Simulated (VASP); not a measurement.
# Counting the atoms in a cell of OsSi

OsSi (space group Pm3̄m, No. 221), with a = 2.939 Å. This is the relaxed structure, by PBEsol in VASP.

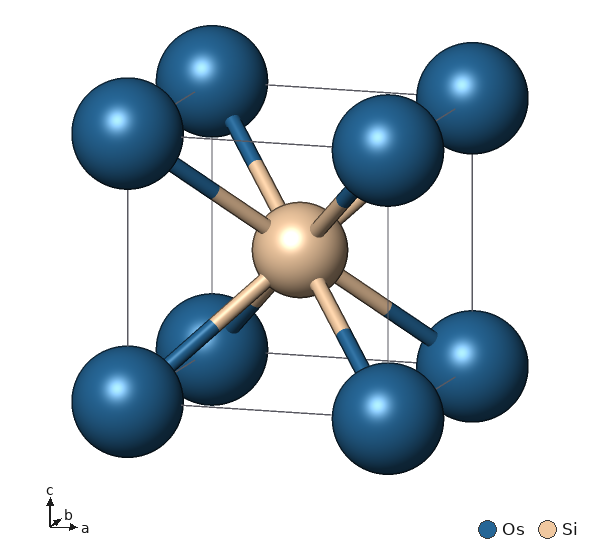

The picture shows more atoms than one cell owns: a corner is shared by eight cells, an edge by four and a face by two. That gives:

```
element        place  drawn  share of each  atoms
     Os  at a corner      8            1/8      1
     Si       inside      1              1      1
```

So the cell holds 1 Os and 1 Si, which is one formula unit of OsSi.

Its volume is 25.37 Å³ and the atoms in it weigh 218.31 u, so the density is 218.31 × 1.6605 / 25.37 = 14.29 g/cm³.

The structure is taken as given: this run doesn't tell whether it is the form that the compound takes at room conditions.

Run time: 16 s on 4 MPI ranks of AMD EPYC 7R13 (Zen 3), shared host (VASP, cell relaxation, PBEsol, SiOs, 2 atoms, k-mesh 12×12×12, cutoff 450 eV).
